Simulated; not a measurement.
# Sr_Cd in SrCd2P2 (P-3m1), charge 0

How does the lattice of SrCd2P2 (P-3m1) respond to Sr_Cd at charge 0, and which states lie at the filling edge? The model is a cell of 40 host atoms with 1 Cd taken out and 1 Sr put in.

Main program and level: unnamed code; plane-wave PAW DFT, PBEsol; relaxation and single points of a defect supercell.

### 1. The structure

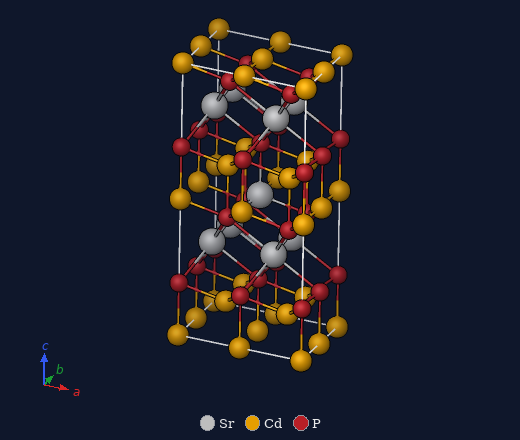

The cell as given, slightly off an axis (strontium light grey, cadmium orange, phosphorus red). Bonds to atoms that aren't drawn are left out. Some periodic images of atoms are drawn too.

The cell holds 40 atoms: 9 Sr, 15 Cd and 16 P. Its edges and angles: a = 8.618 Å, b = 8.618 Å, c = 14.368 Å, α = 90.0°, β = 90.0°, γ = 120.0°. It derives from SrCd2P2 (space group P-3m1). Nearest the centre at fractional (0.333, 0.667, 0.682): Sr18 at 0.00 Å, P10 at 2.62 Å, P40 at 2.62 Å, P20 at 2.62 Å, P19 at 2.75 Å, Cd7 at 3.16 Å, Cd37 at 3.16 Å, Cd17 at 3.16 Å.

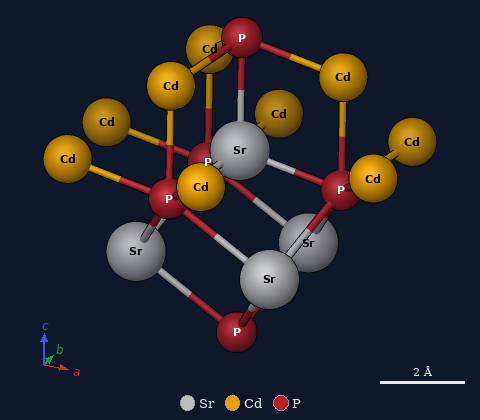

The atoms within 5 Å of the centre.

Coordinates:

```xyz
40
Lattice="8.6185 0.0000 0.0000 -4.3092 7.4638 0.0000 0.0000 0.0000 14.3685" Properties=species:S:1:pos:R:3 pbc="T T T"
Sr    0.0000    0.0000    0.0000
Cd    0.0000    2.4879    4.5631
Cd    2.1546    1.2440    2.6212
P     2.1546    1.2440    5.3699
P     0.0000    2.4879    1.8143
Sr    0.0000    0.0000    7.1842
Cd    0.0000    2.4879   11.7473
Cd    2.1546    1.2440    9.8054
P     2.1546    1.2440   12.5542
P     0.0000    2.4879    8.9986
Sr   -2.1546    3.7319    0.0000
Cd   -2.1546    6.2199    4.5631
Cd    0.0000    4.9759    2.6212
P     0.0000    4.9759    5.3699
P    -2.1546    6.2199    1.8143
Sr   -2.1546    3.7319    7.1842
Cd   -2.1546    6.2199   11.7473
Sr    0.0000    4.9759    9.8054
P     0.0000    4.9759   12.5542
P    -2.1546    6.2199    8.9986
Sr    4.3092    0.0000    0.0000
Cd    4.3092    2.4879    4.5631
Cd    6.4639    1.2440    2.6212
P     6.4639    1.2440    5.3699
P     4.3092    2.4879    1.8143
Sr    4.3092    0.0000    7.1842
Cd    4.3092    2.4879   11.7473
Cd    6.4639    1.2440    9.8054
P     6.4639    1.2440   12.5542
P     4.3092    2.4879    8.9986
Sr    2.1546    3.7319    0.0000
Cd    2.1546    6.2199    4.5631
Cd    4.3092    4.9759    2.6212
P     4.3092    4.9759    5.3699
P     2.1546    6.2199    1.8143
Sr    2.1546    3.7319    7.1842
Cd    2.1546    6.2199   11.7473
Cd    4.3092    4.9759    9.8054
P     4.3092    4.9759   12.5542
P     2.1546    6.2199    8.9986
```

The host's dielectric constants go in as inputs: (12.07, 12.07, 10.95) for the electrons alone, (18.72, 18.72, 23.61) with the ions, computed on the host (DFPT, PBEsol).

The cell's shortest repeat is 8.6 Å.

### 2. Relaxation, PBEsol

Each atom starts 0.05 Å or so off its site in a random direction: a symmetric start keeps its symmetry, and would miss off-centre moves and Jahn–Teller distortions. Forces are taken at one point at (¼, ¼, ¼).

File q0.relax/input.yaml:

```yaml
crystal:
  lattice:
    - [4.30924415, 0.0, 0.0]
    - [-2.15462207, 3.7319149, 0.0]
    - [0.0, 0.0, 7.18424643]
  atoms:
    - { symbol: Sr, position: [0.0, 0.0, 0.0] }
    - { symbol: Cd, position: [0.33333333, 0.66666667, 0.63515045] }
    - { symbol: Cd, position: [0.66666667, 0.33333333, 0.36484955] }
    - { symbol: P, position: [0.66666667, 0.33333333, 0.74745951] }
    - { symbol: P, position: [0.33333333, 0.66666667, 0.25254049] }
  supercell: [2, 2, 2]
  defects: [{ substitution: { at: 17, symbol: Sr } }]
basis:
  ecutwfc: 420
  xc_grid: 2
hamiltonian:
  xc: pbesol
kpoints:
  mp_grid: { grid: [1, 1, 1], shift: [0.25, 0.25, 0.25] }
scf:
  occupations: { method: fixed }
  max_iter: 60
output:
  forces: true
  charged_corrections:
    epsilon: [12.07, 12.07, 10.95]
    static_epsilon: [18.72, 18.72, 23.61]
relax:
  f_tol: 0.01
  max_steps: 80
  random_displacement: { amplitude: 0.05, seed: 9793 }
checkpoint:
  write: "../q0.relax.run"
  compress: false
  write_wavefunctions: true
  write_every: 100000
```

Started as:

```bash
dft run input.yaml --threads 4 --pin off --max-ram 6594MiB --backend cpu --events-out ev --progress --plain --runs-dir out
```

Numbers of over 12 decimals in the logs are rounded to 6 here.

Log:

```text
[... repeated set-up lines and file paths are left out, and long positions are rounded to six places ...]
Engine: dft, x86_64-unknown-linux-gnu
Pseudopotentials: kind: paw
Pseudopotential: Sr, paw, valence charge 10, recommended cutoff 420 eV (normal), Sr.paw
Pseudopotential: Cd, paw, valence charge 20, recommended cutoff 420 eV (normal), Cd.paw
Pseudopotential: P, paw, valence charge 5, recommended cutoff 420 eV (normal), P.paw
Functional definition: PBEsol
  exchange = pbesol_x
  correlation = pbesol_c
Crystal: 40 atoms, lattice volume = 924.281 Å³
Basis set: ecut = 420 eV, 18007 PW (Γ), exchange–correlation on 120×120×200 points (8 copies of the dense FFT grid, shifted against one another)
Bands: 282, of which v1, the nominal top of the filled ones, is band 235 counted from 1 (234 counted from 0)
Symmetry: 1 space group operations
k-points: 1
Non-local potential: Sr, projectors of the file, l = 0: 3, l = 1: 2, l = 2: 2
Non-local potential: Cd, projectors of the file, l = 0: 3, l = 1: 2, l = 2: 2, l = 3: 1
Non-local potential: P, projectors of the file, l = 0: 2, l = 1: 2, l = 2: 2
PAW form: soft (Blöchl's): semilocal exchange-correlation on the pseudo side does not see the compensation charge
PAW frozen core: Sr, regenerated for the run's functional, and the local potential with it (the file was generated under x = pbe(κ = 0.804, μ = 0.219515), c = pbe(β = 0.066725))
PAW frozen core: Cd, regenerated for the run's functional, and the local potential with it (the file was generated under x = pbe(κ = 0.804, μ = 0.219515), c = pbe(β = 0.066725))
PAW frozen core: P, regenerated for the run's functional, and the local potential with it (the file was generated under x = pbe(κ = 0.804, μ = 0.219515), c = pbe(β = 0.066725))
PAW one-centre angular grid: Sr, 110 points (default); XC on 64 Gauss nodes
PAW one-centre angular grid: Cd, 590 points (default); XC on 64 Gauss nodes
PAW one-centre angular grid: P, 110 points (default); XC on 64 Gauss nodes
Initial density: superposition of atomic densities (neutral atoms: chi_scale 0, normalization atom), corrected by the library's trained network
Initial wavefunctions: pseudopotential atomic-orbital guess
Functional: x = pbesol(κ = 0.804, μ = 0.123457), c = pbesol(β = 0.046)
SCF iter   1: F=—  HF=-166059.374860 eV  |F-HF|=—  |Δ(HF+E_count)|=         —  Δρ=7.40e-3  dr2=8.92e-1  ethr=1.77e-3  ⟨swp⟩=7.0  Hψ=973  notcnv=0  defer=44
preconditioner: auto → Resta (q_TF=auto, 2.437 Å⁻¹)  ε∞=4.7  [insulator: Δε(μ)=2.168 eV  Ē_g=11.613 eV  n_scr=244 (ndim 8)  ℏωp=22.3 eV  f_vac=0.019  ε∞_Penn≈4.7]
SCF iter   2: F=—  HF=-166059.161989 eV  |F-HF|=—  |Δ(HF+E_count)|=   2.13e-1  Δρ=3.22e-3  dr2=1.56e-1  ethr=1.90e-4  ⟨swp⟩=3.0  Hψ=366  notcnv=0  defer=45
SCF iter   3: F=—  HF=-166059.123139 eV  |F-HF|=—  |Δ(HF+E_count)|=   3.88e-2  Δρ=7.97e-4  dr2=9.83e-3  ethr=3.32e-5  ⟨swp⟩=4.0  Hψ=399  notcnv=0  defer=45
SCF iter   4: F=—  HF=-166059.123193 eV  |F-HF|=—  |Δ(HF+E_count)|=   5.35e-5  Δρ=2.82e-4  dr2=3.74e-3  ethr=2.09e-6  ⟨swp⟩=4.0  Hψ=408  notcnv=0  defer=45
SCF iter   5: F=—  HF=-166059.123066 eV  |F-HF|=—  |Δ(HF+E_count)|=   1.27e-4  Δρ=1.11e-4  dr2=2.30e-4  ethr=7.96e-7  ⟨swp⟩=3.0  Hψ=290  notcnv=0  defer=45
SCF iter   6: F=—  HF=-166059.121366 eV  |F-HF|=—  |Δ(HF+E_count)|=   1.70e-3  Δρ=4.34e-5  dr2=2.30e-5  ethr=4.89e-8  ⟨swp⟩=2.0  Hψ=435  notcnv=0  defer=45
SCF iter   7: F=—  HF=-166059.121371 eV  |F-HF|=—  |Δ(HF+E_count)|=   4.69e-6  Δρ=1.51e-5  dr2=3.14e-6  ethr=4.90e-9  ⟨swp⟩=3.0  Hψ=478  notcnv=0  defer=45
SCF iter   8: F=-166059.121372 eV  HF=-166059.121372 eV  |F-HF|=9.72e-8  |Δ(HF+E_count)|=   7.52e-7  Δρ=4.96e-6  dr2=3.10e-7  ethr=5.32e-10  ⟨swp⟩=5.0  Hψ=886  notcnv=0
SCF 1 converged in 8 iterations: F = -166059.121372 eV  dr2 = 3.10e-7
  greatest PAW one-centre occupation: 1.000 electrons in one spin orbital (limit 2), on the Cd atom at site 16 (counted from 0), in its partial waves of l = 0
relax step   1: F+E_penalty+E_count = -166059.12137198 eV  Δ(F+E_penalty+E_count) = +0.000e0 eV  max|allowed force component| = 1.904e0 eV/Å  Δτ_max = 0.0000 Å  (8 SCF iters, dr2 threshold 2.50e-6 eV, accepted)
[... the SCF cycles and remarks between the steps are left out from here to the last step ...]
relax step   2: F+E_penalty+E_count = -166059.85696595 eV  Δ(F+E_penalty+E_count) = -7.356e-1 eV  max|allowed force component| = 7.680e-1 eV/Å  Δτ_max = 0.1996 Å  (5 SCF iters, dr2 threshold 1.00e-4 eV, accepted)
relax step   3: F+E_penalty+E_count = -166059.83018332 eV  Δ(F+E_penalty+E_count) = +2.678e-2 eV  max|allowed force component| = 5.153e-1 eV/Å  Δτ_max = 0.1401 Å  (6 SCF iters, dr2 threshold 3.69e-5 eV, rejected (line search))
relax step   4: F+E_penalty+E_count = -166059.95276313 eV  Δ(F+E_penalty+E_count) = -9.580e-2 eV  max|allowed force component| = 3.102e-2 eV/Å  Δτ_max = 0.0667 Å  (8 SCF iters, accepted)
relax step   5: F+E_penalty+E_count = -166059.95395864 eV  Δ(F+E_penalty+E_count) = -1.196e-3 eV  max|allowed force component| = 2.029e-2 eV/Å  Δτ_max = 0.0074 Å  (6 SCF iters, accepted)
relax step   6: F+E_penalty+E_count = -166059.95207980 eV  Δ(F+E_penalty+E_count) = +1.879e-3 eV  max|allowed force component| = 4.223e-2 eV/Å  Δτ_max = 0.0134 Å  (6 SCF iters, rejected (line search))
SCF iter   1: F=—  HF=-166059.956379 eV  |F-HF|=—  |Δ(HF+E_count)|=         —  Δρ=4.18e-4  dr2=1.98e-3  ethr=4.26e-6  ⟨swp⟩=7.0  Hψ=612  notcnv=0  defer=45
SCF iter   2: F=—  HF=-166059.955999 eV  |F-HF|=—  |Δ(HF+E_count)|=   3.80e-4  Δρ=2.29e-4  dr2=5.51e-4  ethr=4.22e-7  ⟨swp⟩=2.0  Hψ=333  notcnv=0  defer=45
SCF iter   3: F=—  HF=-166059.955917 eV  |F-HF|=—  |Δ(HF+E_count)|=   8.11e-5  Δρ=3.48e-5  dr2=1.35e-5  ethr=1.17e-7  ⟨swp⟩=2.0  Hψ=382  notcnv=0  defer=45
SCF iter   4: F=—  HF=-166059.954211 eV  |F-HF|=—  |Δ(HF+E_count)|=   1.71e-3  Δρ=1.20e-5  dr2=2.05e-6  ethr=2.88e-9  ⟨swp⟩=3.0  Hψ=426  notcnv=0  defer=45
SCF iter   5: F=—  HF=-166059.954211 eV  |F-HF|=—  |Δ(HF+E_count)|=   1.48e-7  Δρ=4.36e-6  dr2=3.69e-7  ethr=4.36e-10  ⟨swp⟩=2.0  Hψ=462  notcnv=0  defer=45
SCF iter   6: F=-166059.954211 eV  HF=-166059.954211 eV  |F-HF|=5.29e-8  |Δ(HF+E_count)|=   9.20e-9  Δρ=1.49e-6  dr2=7.40e-8  ethr=2.13e-11  ⟨swp⟩=5.0  Hψ=903  notcnv=0
SCF 7 converged in 6 iterations: F = -166059.954211 eV  dr2 = 7.40e-8
relax step   7: F+E_penalty+E_count = -166059.95421107 eV  Δ(F+E_penalty+E_count) = -2.524e-4 eV  max|allowed force component| = 6.646e-3 eV/Å  Δτ_max = 0.0038 Å  (6 SCF iters, accepted)
NSCF: frozen V_eff on 1 k-points
the band table was solved once a step of the walk had ended and its energy, with any forces and stress, was formed, with the checks that follow a solve (1193 applications of the Hamiltonian). They found nothing against the state; [...]
SCF converged after 6 iterations
Free energy (F): -166059.954211 eV
Harris-Foulkes:  -166059.954211 eV  (|F-HF|=5.29e-8)
Internal energy: -166059.954211 eV  (E = F + TS)
E sigma→0 (E₀):  -166059.954211 eV
Fermi energy:    9.321664 eV
--- Per-component energies (eV) ---
  E_band       = -7539.481490
  E_kinetic    = 10913.281199
  E_local      = -67837.097142  (includes V_loc(G=0)·N_el)
  E_nonlocal   = 2913.460799
  E_hartree    = 30401.015043
  E_xc         = -5171.488088
  E_vxc        = -5765.450170  (∫ρ·V_xc dr)
  E_paw        = -92859.355141  (= ΣΔE_a)
  E_vpaw       = -8565.707002  (= ΣTr[D̂ρ^β])
  E_aug_tail   = 0.000216  (compensation charges beyond the density's cutoff)
  E_ewald      = -44426.847156
  E_core_change = 7.076059  (= ΣΔE_core)
  E_smearing   = -0.000000  (= −TS)
  E_closure    = 0.000000  (closes the sum)
  Σ components = -166059.954211   (vs F -166059.954211, Δ=0.00e0)
--- Forces (eV/Å), atoms counted from 1 ---
  atom   1  Sr    -0.00034025    -0.00162515    -0.00013007
  atom   2  Cd    -0.00026870     0.00292365     0.00133593
  atom   3  Cd    -0.00071018     0.00033657     0.00120017
  atom   4  P     -0.00127632    -0.00020370    -0.00161381
  atom   5  P     -0.00195009     0.00187470    -0.00028649
  atom   6  Sr    -0.00101459     0.00109619    -0.00301694
  atom   7  Cd    -0.00181818     0.00051263     0.00041783
  atom   8  Cd    -0.00227753     0.00049427     0.00054717
  atom   9  P      0.00036162    -0.00209311    -0.00066352
  atom  10  P      0.00131493     0.00163468     0.00030200
  atom  11  Sr     0.00231654     0.00006133     0.00164021
  atom  12  Cd    -0.00024935    -0.00029115    -0.00154668
  atom  13  Cd     0.00053217    -0.00003919     0.00044050
  atom  14  P      0.00062261     0.00031424    -0.00346585
  atom  15  P     -0.00012725     0.00004161     0.00110119
  atom  16  Sr     0.00080100    -0.00222792     0.00200742
  atom  17  Cd     0.00052556     0.00065724     0.00226076
  atom  18  Sr    -0.00134981    -0.00050173     0.00293643
  atom  19  P     -0.00065642     0.00068599    -0.00664478
  atom  20  P      0.00328450    -0.00143237     0.00005278
  atom  21  Sr     0.00081160     0.00192347     0.00047296
  atom  22  Cd     0.00072869    -0.00153372    -0.00035193
  atom  23  Cd     0.00255207    -0.00096271     0.00173714
  atom  24  P     -0.00007084     0.00194243    -0.00203588
  atom  25  P     -0.00147495     0.00064750    -0.00178160
  atom  26  Sr    -0.00134803    -0.00309579     0.00280151
  atom  27  Cd     0.00043273     0.00020073    -0.00428495
  atom  28  Cd     0.00163456    -0.00044447    -0.00081496
  atom  29  P      0.00055097    -0.00105173     0.00028464
  atom  30  P     -0.00011281     0.00096719    -0.00010602
  atom  31  Sr    -0.00068445    -0.00026405     0.00231716
  atom  32  Cd    -0.00123767    -0.00069437     0.00076087
  atom  33  Cd    -0.00025738    -0.00073585     0.00125481
  atom  34  P      0.00138050     0.00212441    -0.00081166
  atom  35  P     -0.00176993     0.00004414    -0.00003490
  atom  36  Sr     0.00016591    -0.00104435     0.00292342
  atom  37  Cd     0.00019297    -0.00049288     0.00207149
  atom  38  Cd     0.00251975     0.00186764     0.00147635
  atom  39  P      0.00107582     0.00084271    -0.00210577
  atom  40  P     -0.00276062    -0.00245278    -0.00059082
  max |Σ_I F_I| component: 5.61e-5 eV/Å
--- Band table (eV) ---
  k-point 0: bands = ["-92.6809", "-92.6540", "-92.6466", "-92.6185", [... 274 left out ...] "14.3821", "14.3995", "14.5150", "14.5653"]
--- Relaxed structure (7 steps of the walk, 5 accepted, 0 SCFs on fresh bases) ---
  F+E_penalty+E_count = -166059.95421107 eV   max|allowed force component| = 6.646e-3 eV/Å
  atoms:
    - { symbol: Sr, position: [-0.000214, -0.000380, 0.002322] }
    - { symbol: Cd, position: [0.166928, 0.334633, 0.318927] }
    - { symbol: Cd, position: [0.332892, 0.164183, 0.180740] }
    - { symbol: P, position: [0.335372, 0.165814, 0.369916] }
    - { symbol: P, position: [0.165199, 0.333615, 0.129116] }
    - { symbol: Sr, position: [-0.002152, 0.001369, 0.498053] }
    - { symbol: Cd, position: [0.165385, 0.327675, 0.820919] }
    - { symbol: Cd, position: [0.335021, 0.166814, 0.680624] }
    - { symbol: P, position: [0.337876, 0.168062, 0.874181] }
    - { symbol: P, position: [0.161927, 0.319661, 0.622505] }
    - { symbol: Sr, position: [-0.000945, 0.498258, 0.001986] }
    - { symbol: Cd, position: [0.166264, 0.833932, 0.318964] }
    - { symbol: Cd, position: [0.332884, 0.665201, 0.181471] }
    - { symbol: P, position: [0.334788, 0.665960, 0.372358] }
    - { symbol: P, position: [0.164499, 0.832836, 0.128486] }
    - { symbol: Sr, position: [-0.004652, 0.497985, 0.496774] }
    - { symbol: Cd, position: [0.159878, 0.840787, 0.823104] }
    - { symbol: Sr, position: [0.327664, 0.671689, 0.688217] }
    - { symbol: P, position: [0.333817, 0.664841, 0.881811] }
    - { symbol: P, position: [0.153710, 0.845079, 0.623348] }
    - { symbol: Sr, position: [0.500564, -0.000659, 0.002067] }
    - { symbol: Cd, position: [0.666300, 0.334255, 0.316777] }
    - { symbol: Cd, position: [0.833414, 0.164963, 0.180890] }
    - { symbol: P, position: [0.834348, 0.166765, 0.370077] }
    - { symbol: P, position: [0.664705, 0.332868, 0.127539] }
    - { symbol: Sr, position: [0.502545, 0.004895, 0.496496] }
    - { symbol: Cd, position: [0.667767, 0.332977, 0.818864] }
    - { symbol: Cd, position: [0.834736, 0.162867, 0.680304] }
    - { symbol: P, position: [0.835087, 0.165006, 0.873125] }
    - { symbol: P, position: [0.666292, 0.331792, 0.628664] }
    - { symbol: Sr, position: [0.500273, 0.499146, 0.002910] }
    - { symbol: Cd, position: [0.666109, 0.834108, 0.319037] }
    - { symbol: Cd, position: [0.833310, 0.664737, 0.180864] }
    - { symbol: P, position: [0.834205, 0.664994, 0.369954] }
    - { symbol: P, position: [0.664769, 0.833279, 0.129199] }
    - { symbol: Sr, position: [0.502344, 0.496348, 0.496675] }
    - { symbol: Cd, position: [0.672000, 0.834712, 0.821062] }
    - { symbol: Cd, position: [0.831557, 0.662930, 0.680535] }
    - { symbol: P, position: [0.832516, 0.663074, 0.873980] }
    - { symbol: P, position: [0.678544, 0.835726, 0.622336] }
```

It took 41 s on 4 threads of Intel Xeon Platinum 8488C (Sapphire Rapids), shared host; peak memory 1.8 GiB.

Relaxation path:

| step | energy less that of the first step (eV) | largest force component (eV/Å) |
| --- | --- | --- |
| 1 | 0.0000 | 1.9042 |
| 2 | -0.7356 | 0.7680 |
| 3 | -0.7088 | 0.5153 |
| 4 | -0.8314 | 0.0310 |
| 5 | -0.8326 | 0.0203 |
| 6 | -0.8307 | 0.0422 |
| 7 | -0.8328 | 0.0066 |

Relaxation steps 3, 6 were tried and not accepted.

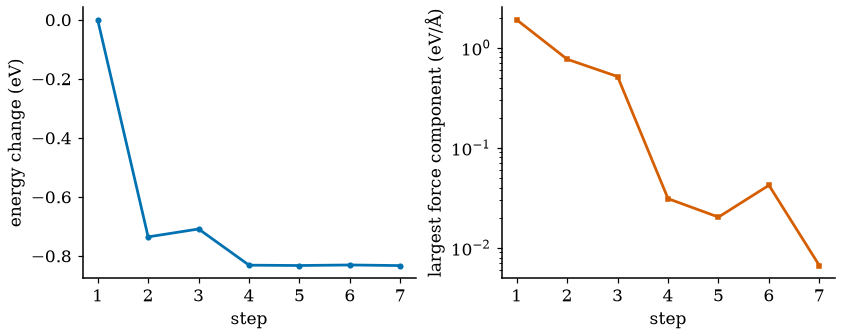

Energy and largest force along the relaxation.

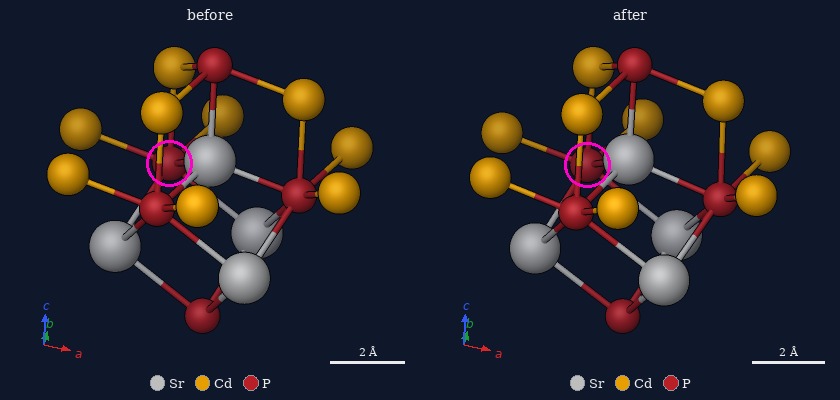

Before and after: the atoms that start within 5 Å of the centre. P20, which moves most, is ringed if it is among them.

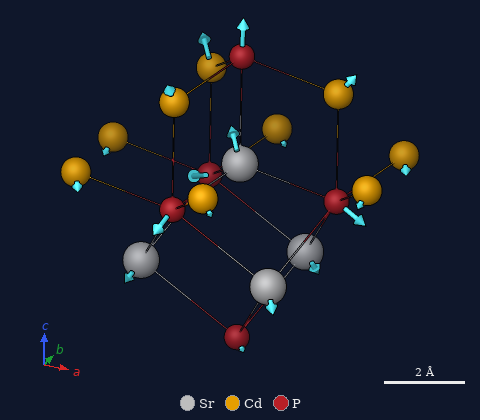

Displacements in the relaxation from the typed sites near the centre, exaggerated, the mean shift taken out; the longest in the cell stands for 0.19 Å.

The atoms that moved most (Å, from the sites as typed, ahead of the random displacement, the mean shift of all atoms taken out):

| atom | dx | dy | dz | length |
| --- | --- | --- | --- | --- |
| P20 | -0.161 | 0.091 | -0.044 | 0.190 |
| Cd17 | -0.090 | 0.059 | 0.078 | 0.132 |
| P19 | 0.013 | -0.010 | 0.114 | 0.115 |
| P10 | 0.019 | -0.099 | -0.056 | 0.115 |
| Sr18 | -0.070 | 0.041 | 0.081 | 0.115 |
| P40 | 0.093 | 0.021 | -0.058 | 0.112 |
| Sr36 | 0.037 | -0.024 | -0.050 | 0.066 |
| Sr26 | 0.002 | 0.040 | -0.052 | 0.066 |

Final coordinates:

```xyz
40
Lattice="8.6185 0.0000 0.0000 -4.3092 7.4638 0.0000 0.0000 0.0000 14.3685" Properties=species:S:1:pos:R:3 pbc="T T T"
Sr   -0.0002   -0.0028    0.0334
Cd   -0.0033    2.4976    4.5825
Cd    2.1615    1.2254    2.5970
P     2.1759    1.2376    5.3151
P    -0.0139    2.4900    1.8552
Sr   -0.0244    0.0102    7.1563
Cd    0.0133    2.4457   11.7954
Cd    2.1685    1.2451    9.7795
P     2.1878    1.2544   12.5607
P     0.0181    2.3859    8.9445
Sr   -2.1553    3.7189    0.0285
Cd   -2.1607    6.2243    4.5830
Cd    0.0024    4.9650    2.6075
P     0.0156    4.9706    5.3502
P    -2.1712    6.2161    1.8461
Sr   -2.1860    3.7169    7.1379
Cd   -2.2452    6.2755   11.8268
Sr   -0.0705    5.0134    9.8886
P     0.0120    4.9623   12.6703
P    -2.3169    6.3075    8.9566
Sr    4.3169   -0.0049    0.0297
Cd    4.3021    2.4948    4.5516
Cd    6.4719    1.2313    2.5991
P     6.4722    1.2447    5.3174
P     4.2943    2.4845    1.8325
Sr    4.3101    0.0365    7.1339
Cd    4.3203    2.4853   11.7658
Cd    6.4923    1.2156    9.7749
P     6.4861    1.2316   12.5455
P     4.3127    2.4764    9.0330
Sr    2.1607    3.7255    0.0418
Cd    2.1465    6.2256    4.5841
Cd    4.3174    4.9615    2.5987
P     4.3240    4.9634    5.3157
P     2.1385    6.2195    1.8564
Sr    2.1906    3.7047    7.1365
Cd    2.1946    6.2302   11.7974
Cd    4.3100    4.9480    9.7783
P     4.3177    4.9491   12.5578
P     2.2467    6.2377    8.9420
```

The largest force component ends at 0.0066 eV/Å, within the tolerance of 0.01 eV/Å. The energy fell by 0.83 eV, counted from the randomly displaced start.

Neighbours of Sr18 at the end:

| atom | distance (Å) |
| --- | --- |
| P20 | 2.755 |
| P19 | 2.783 |
| P40 | 2.786 |
| P10 | 2.793 |
| Cd17 | 3.175 |
| Cd7 | 3.199 |
| Cd37 | 3.202 |
| Sr16 | 3.704 |
| Sr26 | 3.712 |

(Part 1 of 2 ends here.)

[Logs are printed without paths, hosts, clocks, repeated set-up lines and the standing remarks that a program may print on its own settings, such as how far it seeks lower states.]

[Hosts, paths, dates, database ids (printed as entryN), source tags and the programs' standing remarks are cut or masked in the printed files.]

[A defect's name tells the site on which it was built; relaxed atoms can leave that site.]

[For some hosts the program warned that the k-mesh of the response run may be too coarse for force constants and the static dielectric constant; such warnings are not shown here.]
